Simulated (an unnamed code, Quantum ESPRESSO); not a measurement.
**SrO (P6_3/mmc): zone-centre phonons**

Aim: the zone-centre modes of SrO (P6_3/mmc).

Method: DFT LDA, scalar-relativistic, plane waves, JTH PAW pseudopotentials, in Quantum ESPRESSO 7.5.

### 1. The starting structure

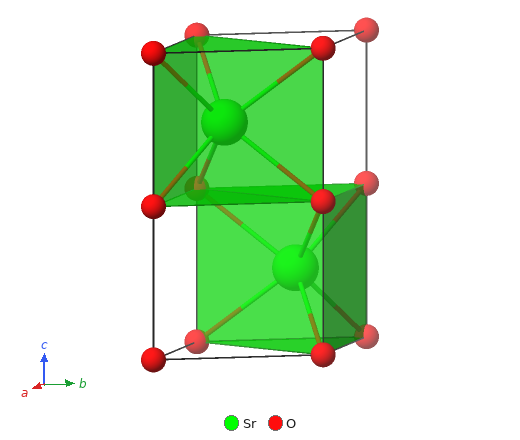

The cell as given, slightly off an axis (strontium green, oxygen red). Bonds to atoms that aren't drawn are left out. Some periodic images of atoms are drawn too.

### 2. A first look

A cheap run with smearing and empty bands tells whether the crystal has a gap, which decides between fixed occupations and smearing later on.

The input, probe.in:

```
&CONTROL
  calculation = 'scf'
  prefix      = 'x'
  outdir      = './tmp'
  pseudo_dir  = './pseudo'
  tprnfor     = .true.
  tstress     = .true.
  verbosity   = 'high'
/
&SYSTEM
  ibrav       = 0
  nat         = 4
  ntyp        = 2
  ecutwfc     = 50.0
  ecutrho     = 250.0
  occupations = 'smearing'
  smearing    = 'gaussian'
  degauss     = 0.01
/
&ELECTRONS
  conv_thr         = 1.0d-07
  mixing_beta      = 0.7
  electron_maxstep = 100
/
ATOMIC_SPECIES
 Sr     87.6200  Sr.upf
 O      15.9990  O.upf
CELL_PARAMETERS angstrom
     3.553288090    0.000000000    0.000000000
    -1.776644050    3.077237750    0.000000000
     0.000000000    0.000000000    6.217303980
ATOMIC_POSITIONS crystal
 Sr     0.333333330   0.666666670   0.250000000
 Sr     0.666666670   0.333333330   0.750000000
 O      0.000000000   0.000000000   0.000000000
 O      0.000000000   0.000000000   0.500000000
K_POINTS automatic
 6 6 4 0 0 0
```

Launch:

```
> OMP_NUM_THREADS=1 mpirun -n 4 pw.x -nk 4 -in probe.in > probe.out
```

The program printed:

```text
[banners, grids, parts of the stress and lines that vanish by symmetry left out]
Program PWSCF v.7.5
     file Sr.upf: wavefunction(s)  5S 0P 4D 0D renormalized
     file O.upf: wavefunction(s)  0S 2P 0P renormalized
[...]
kinetic-energy cutoff     =      50.0000  Ry
     charge density cutoff     =     250.0000  Ry
     scf convergence threshold =      1.0E-07
[...]
Exchange-correlation= SLA PW NOGX NOGC
                           (   1   4   0   0   0   0   0)
[...]
24 Sym. Ops., with inversion, found (12 have fractional translation)
[...]
(     0          1          0      )
                  (     0          0          1      )
[...]
(  0.0000000  1.0000000  0.0000000 )
                  (  0.0000000  0.0000000  1.0000000 )
[...]
(     0         -1          0      )       ( -0.0000000 )
[...]
(     0          0          1      )
[...]
( -0.8660254 -0.5000000  0.0000000 )
                  (  0.0000000  0.0000000  1.0000000 )
[...]
number of k points=    21  Gaussian smearing, width (Ry)=  0.0100
[...]
End of self-consistent calculation
[...]
the Fermi energy is     9.4068 ev
!    total energy              =    -587.57770858 Ry
[...]
convergence has been achieved in  10 iterations
[...]
atom    1 type  1   force =    -0.00000000   -0.00000000   -0.00000000
     atom    2 type  1   force =    -0.00000000   -0.00000000   -0.00000000
     atom    3 type  2   force =    -0.00000000   -0.00000000    0.00000000
     atom    4 type  2   force =     0.00000000    0.00000000   -0.00000000
[...]
Total force =     0.000000     Total SCF correction =     0.000000
[...]
total   stress  (Ry/bohr**3)                   (kbar)     P=      -59.79
[...]
XML data file, charge density, pseudopotentials, collected wavefunctions

   JOB DONE.
```

The job ended after 6.2 s (4 MPI ranks of Arm Neoverse V2, shared host; 24 s of CPU time).

Numbers from this step:

* volume per atom: 17.00 Å³
* pressure: -5.979 GPa
* gap on the k-mesh: 2.869 eV

A gap of 2.9 eV opens on this mesh, so the crystal is taken as an insulator; the start stands at -6.0 GPa.

### 3. Relaxation

Frequencies change by per cents with a per cent of volume, so the structure is first brought to rest at this level of theory.

The input, relax.in:

```
&CONTROL
  calculation   = 'vc-relax'
  prefix        = 'x'
  outdir        = './tmp'
  pseudo_dir    = './pseudo'
  tprnfor       = .true.
  tstress       = .true.
  forc_conv_thr = 2.0d-05
  etot_conv_thr = 1.0d-07
  nstep         = 40
/
&SYSTEM
  ibrav       = 0
  nat         = 4
  ntyp        = 2
  ecutwfc     = 50.0
  ecutrho     = 250.0
  occupations = 'fixed'
  nbnd        = 18
/
&ELECTRONS
  conv_thr         = 1.0d-11
  mixing_beta      = 0.7
  electron_maxstep = 100
/
&IONS
/
&CELL
  press_conv_thr = 0.1
/
ATOMIC_SPECIES
 Sr     87.6200  Sr.upf
 O      15.9990  O.upf
CELL_PARAMETERS angstrom
     3.553288090    0.000000000    0.000000000
    -1.776644050    3.077237750    0.000000000
     0.000000000    0.000000000    6.217303980
ATOMIC_POSITIONS crystal
 Sr     0.333333330   0.666666670   0.250000000
 Sr     0.666666670   0.333333330   0.750000000
 O      0.000000000   0.000000000   0.000000000
 O      0.000000000   0.000000000   0.500000000
K_POINTS automatic
 6 6 4 0 0 0
```

Launch:

```
> OMP_NUM_THREADS=1 mpirun -n 4 pw.x -nk 4 -in relax.in > relax.out
```

The program printed:

```text
[banners, grids, parts of the stress and lines that vanish by symmetry left out]
[banner, memory and clock lines left out]
Program PWSCF v.7.5

[...]
kinetic-energy cutoff     =      50.0000  Ry
     charge density cutoff     =     250.0000  Ry
     scf convergence threshold =      1.0E-11
[...]
energy convergence thresh.=      1.0E-07
     force convergence thresh. =      2.0E-05
     press convergence thresh. =      1.0E-01
     Exchange-correlation= SLA PW NOGX NOGC
                           (   1   4   0   0   0   0   0)
[...]
24 Sym. Ops., with inversion, found (12 have fractional translation)
[...]
number of k points=    21
[...]
End of self-consistent calculation
[...]
highest occupied, lowest unoccupied level (ev):     8.0567   10.9255
!    total energy              =    -587.57770866 Ry
[...]
convergence has been achieved in  14 iterations
[...]
atom    1 type  1   force =     0.00000000    0.00000000   -0.00000000
     atom    2 type  1   force =    -0.00000000   -0.00000000    0.00000000
     atom    3 type  2   force =     0.00000000    0.00000000    0.00000000
     atom    4 type  2   force =    -0.00000000   -0.00000000   -0.00000000
     Total force =     0.000000     Total SCF correction =     0.000000
[...]
total   stress  (Ry/bohr**3)                   (kbar)     P=      -59.89
[...]
number of bfgs steps    =   0
[...]
CELL_PARAMETERS (angstrom)
[...]
ATOMIC_POSITIONS (crystal)
Sr               0.3333333300        0.6666666700        0.2500000000
Sr               0.6666666700        0.3333333300        0.7500000000
O                0.0000000000        0.0000000000        0.0000000000
O               -0.0000000000       -0.0000000000        0.5000000000
[...]
New effective cutoffs (rho, wfc):  255.45   51.13
[...]
End of self-consistent calculation
[...]
highest occupied, lowest unoccupied level (ev):     8.4253   11.3552
!    total energy              =    -587.58225424 Ry
[...]
convergence has been achieved in  11 iterations
[...]
atom    1 type  1   force =    -0.00000000    0.00000000    0.00000000
     atom    2 type  1   force =     0.00000000   -0.00000000   -0.00000000
     atom    3 type  2   force =     0.00000000    0.00000000    0.00000000
     atom    4 type  2   force =    -0.00000000   -0.00000000   -0.00000000
     Total force =     0.000000     Total SCF correction =     0.000000
[...]
total   stress  (Ry/bohr**3)                   (kbar)     P=      -35.39
[...]
number of bfgs steps    =   1
[...]
CELL_PARAMETERS (angstrom)
[...]
ATOMIC_POSITIONS (crystal)
[...]
New effective cutoffs (rho, wfc):  263.01   52.66
[...]
End of self-consistent calculation
[...]
highest occupied, lowest unoccupied level (ev):     8.9528   11.8776
!    total energy              =    -587.58427931 Ry
[...]
convergence has been achieved in  13 iterations
[...]
atom    1 type  1   force =    -0.00000000   -0.00000000   -0.00000000
     atom    2 type  1   force =    -0.00000000   -0.00000000   -0.00000000
     atom    3 type  2   force =    -0.00000000   -0.00000000    0.00000000
     atom    4 type  2   force =    -0.00000000   -0.00000000    0.00000000
     Total force =     0.000000     Total SCF correction =     0.000000
[...]
total   stress  (Ry/bohr**3)                   (kbar)     P=        4.83
[...]
Total force =     0.000000     Total SCF correction =     0.000000
[...]
total   stress  (Ry/bohr**3)                   (kbar)     P=       -0.38
[...]
number of bfgs steps    =   3
[...]
CELL_PARAMETERS (angstrom)
[...]
ATOMIC_POSITIONS (crystal)
[...]
New effective cutoffs (rho, wfc):  261.81   52.38
[...]
End of self-consistent calculation
[...]
highest occupied, lowest unoccupied level (ev):     8.8848   11.8166
!    total energy              =    -587.58432638 Ry
[...]
convergence has been achieved in   7 iterations
[...]
Total force =     0.000000     Total SCF correction =     0.000000
[...]
total   stress  (Ry/bohr**3)                   (kbar)     P=       -0.34
[...]
number of bfgs steps    =   4
[...]
CELL_PARAMETERS (angstrom)
[...]
ATOMIC_POSITIONS (crystal)
[...]
New effective cutoffs (rho, wfc):  261.79   52.36
[...]
End of self-consistent calculation
[...]
highest occupied, lowest unoccupied level (ev):     8.8855   11.8217
!    total energy              =    -587.58432967 Ry
[...]
convergence has been achieved in  11 iterations
[...]
Total force =     0.000000     Total SCF correction =     0.000000
[...]
total   stress  (Ry/bohr**3)                   (kbar)     P=       -0.03
[...]
number of bfgs steps    =   5
[...]
CELL_PARAMETERS (angstrom)
[...]
ATOMIC_POSITIONS (crystal)
[...]
New effective cutoffs (rho, wfc):  261.81   52.36
[...]
End of self-consistent calculation
[...]
highest occupied, lowest unoccupied level (ev):     8.8856   11.8222
!    total energy              =    -587.58432969 Ry
[...]
convergence has been achieved in   7 iterations
[...]
atom    1 type  1   force =     0.00000000    0.00000000   -0.00000000
     atom    2 type  1   force =    -0.00000000   -0.00000000    0.00000000
     atom    3 type  2   force =     0.00000000    0.00000000   -0.00000000
     atom    4 type  2   force =     0.00000000    0.00000000   -0.00000000
     Total force =     0.000000     Total SCF correction =     0.000000
[...]
total   stress  (Ry/bohr**3)                   (kbar)     P=        0.00
[...]
bfgs converged in   7 scf cycles and   6 bfgs steps
[...]
End of BFGS Geometry Optimization
     Final enthalpy           =    -587.5843296926 Ry
     File ./tmp/x.bfgs deleted, as requested
[...]
CELL_PARAMETERS (angstrom)
[...]
ATOMIC_POSITIONS (crystal)
[...]
O                0.0000000000        0.0000000000        0.0000000000
O               -0.0000000000       -0.0000000000        0.5000000000
[...]
Final scf calculation at the relaxed structure.
[...]
kinetic-energy cutoff     =      50.0000  Ry
     charge density cutoff     =     250.0000  Ry
     scf convergence threshold =      1.0E-13
[...]
press convergence thresh. =      1.0E-01
     Exchange-correlation= SLA PW NOGX NOGC
                           (   1   4   0   0   0   0   0)
[...]
24 Sym. Ops., with inversion, found (12 have fractional translation)
[...]
number of k points=    21
[...]
End of self-consistent calculation
[...]
highest occupied, lowest unoccupied level (ev):     8.8857   11.8223
!    total energy              =    -587.58376028 Ry
[...]
convergence has been achieved in  20 iterations
[...]
atom    1 type  1   force =     0.00000000    0.00000000   -0.00000000
     atom    2 type  1   force =    -0.00000000   -0.00000000    0.00000000
     atom    3 type  2   force =     0.00000000    0.00000000   -0.00000000
     atom    4 type  2   force =    -0.00000000   -0.00000000   -0.00000000
     Total force =     0.000000     Total SCF correction =     0.000000
[...]
total   stress  (Ry/bohr**3)                   (kbar)     P=        0.46
[...]
XML data file, charge density, pseudopotentials, collected wavefunctions
```

Wall time 47 s (4 MPI ranks).

The steps of the relaxation:

```tsv
step	energy less that of the first step (eV)	largest force (eV/Å)	pressure (GPa)	volume (Å³)
1	0.0000	0.0000	-5.99	67.98
2	-0.0618	0.0000	-3.54	65.93
3	-0.0894	0.0000	0.48	63.17
4	-0.0900	0.0000	-0.04	63.49
5	-0.0900	0.0000	-0.03	63.48
6	-0.0901	0.0000	0.00	63.45
7	-0.0901	0.0000	0.00	63.45
8	-0.0823	0.0000	0.05	63.45
```

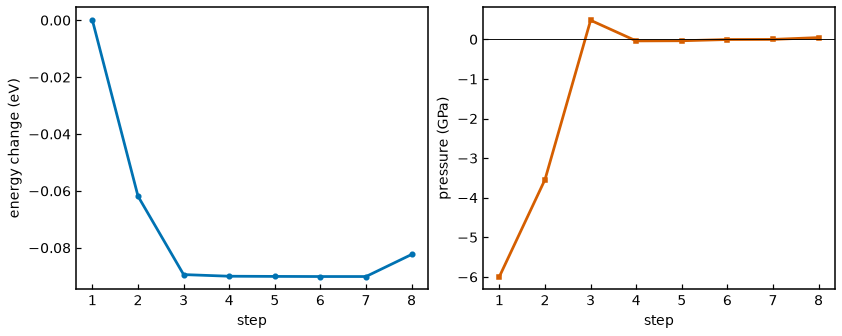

Energy and pressure along the relaxation.

```tsv
conventional cell, symmetrised	before	after	change
a (Å)	3.553	3.472	-2.3 %
b (Å)	3.553	3.472	-2.3 %
c (Å)	6.217	6.078	-2.2 %
volume (Å³/atom)	17.00	15.86	-6.7 %
```

The last row of the table of steps is pw.x's closing run on a basis chosen anew for the final cell, so its energy can jump.

Numbers from this step:

```
volume per atom   : 15.86 Å³
pressure          : 0.04600 GPa
gap on the k-mesh : 2.937 eV
```

The volume changes by -6.7 % from the cell with which this run began.

### 4. Ground state

Perturbation theory inherits every error of the wavefunctions, so the threshold is set near the limit of the arithmetic. With a gap, occupations are fixed, which also allows the response to an electric field.

The input, scf.in:

```
&CONTROL
  calculation = 'scf'
  prefix      = 'x'
  outdir      = './tmp'
  pseudo_dir  = './pseudo'
  tprnfor     = .true.
  tstress     = .true.
/
&SYSTEM
  ibrav       = 0
  nat         = 4
  ntyp        = 2
  ecutwfc     = 50.0
  ecutrho     = 250.0
  occupations = 'fixed'
  nbnd        = 18
/
&ELECTRONS
  conv_thr         = 1.0d-12
  mixing_beta      = 0.7
  electron_maxstep = 100
/
ATOMIC_SPECIES
 Sr     87.6200  Sr.upf
 O      15.9990  O.upf
CELL_PARAMETERS angstrom
     3.472014411    0.000000000    0.000000000
    -1.736007208    3.006852681    0.000000000
     0.000000000    0.000000000    6.077827683
ATOMIC_POSITIONS crystal
 Sr     0.333333333   0.666666667   0.250000000
 Sr     0.666666667   0.333333333   0.750000000
 O      0.000000000   0.000000000   0.000000000
 O      0.000000000   0.000000000   0.500000000
K_POINTS automatic
 6 6 4 0 0 0
```

Launch:

```
> OMP_NUM_THREADS=1 mpirun -n 4 pw.x -nk 4 -in scf.in > scf.out
```

The program printed:

```text
[banners, grids, parts of the stress and lines that vanish by symmetry left out]
[banner, memory and clock lines left out]
Program PWSCF v.7.5

[...]
kinetic-energy cutoff     =      50.0000  Ry
     charge density cutoff     =     250.0000  Ry
     scf convergence threshold =      1.0E-12
[...]
Exchange-correlation= SLA PW NOGX NOGC
                           (   1   4   0   0   0   0   0)
[...]
24 Sym. Ops., with inversion, found (12 have fractional translation)
[...]
number of k points=    21
[...]
End of self-consistent calculation
[...]
highest occupied, lowest unoccupied level (ev):     8.8857   11.8223
!    total energy              =    -587.58376024 Ry
[...]
convergence has been achieved in  17 iterations
[...]
atom    1 type  1   force =     0.00000000    0.00000000   -0.00000000
     atom    2 type  1   force =     0.00000000   -0.00000000    0.00000000
     atom    3 type  2   force =     0.00000000    0.00000000    0.00000000
     atom    4 type  2   force =     0.00000000   -0.00000000   -0.00000000
     Total force =     0.000000     Total SCF correction =     0.000000
[...]
total   stress  (Ry/bohr**3)                   (kbar)     P=        0.46
[...]
XML data file, charge density, pseudopotentials, collected wavefunctions
```

Run time: 9.4 s. Hardware: 4 MPI ranks; 37 s of CPU time.

The cell stands at 0.046 GPa, close enough for phonons.

(Continued in part 2 of 3.)

[Host names and launcher messages were left out of these logs when they were recorded.]

[Logs are printed without paths, hosts, clocks, repeated set-up lines and the standing remarks that a program may print on its own settings, such as how far it seeks lower states.]

[Hosts, paths, dates, database ids (printed as entryN), source tags and the programs' standing remarks are cut or masked in the printed files.]
